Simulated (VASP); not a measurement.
# Match the bands to the compounds

MoS₂ and WS₂ in one structure type (P6₃/mmc), both from an r²SCAN calculation with spin–orbit coupling by VASP. They differ in one element alone, Mo and W, which stand in one column of the periodic table. Each panel has its zero at its own valence-band top.

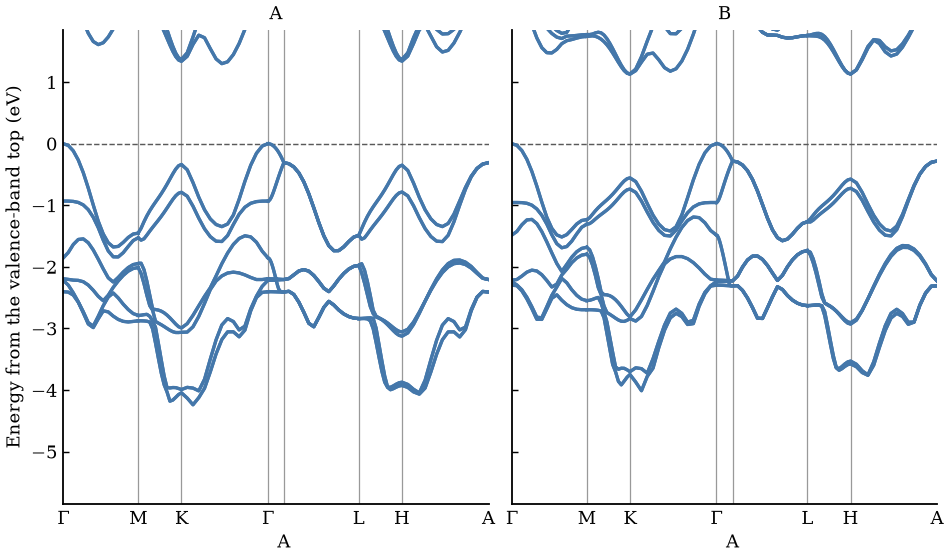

**Which panel shows which compound? The gap rises down the column in these runs.**

A is WS₂ and B is MoS₂.

```
compound  a (Å)  gap on the path (eV)      kind  valence top                               conduction bottom
    MoS₂   3.18                  1.13  indirect            Γ                                         K and H
     WS₂   3.18                  1.30  indirect            Γ  between K and Γ (about 47 % of the way from K)
```

Both gaps are indirect on this path. Spin–orbit coupling is included.

What the underlying runs cost (VASP, SCF and bands, r2SCAN, spin-orbit, 6 atoms, k-mesh 7×7×2, cutoff 400 eV), all on 4 MPI ranks of AMD EPYC 7R43 (Zen 3), shared host:

| formula | wall time |
| --- | --- |
| MoS2 | 24 min |
| WS2 | 26 min |
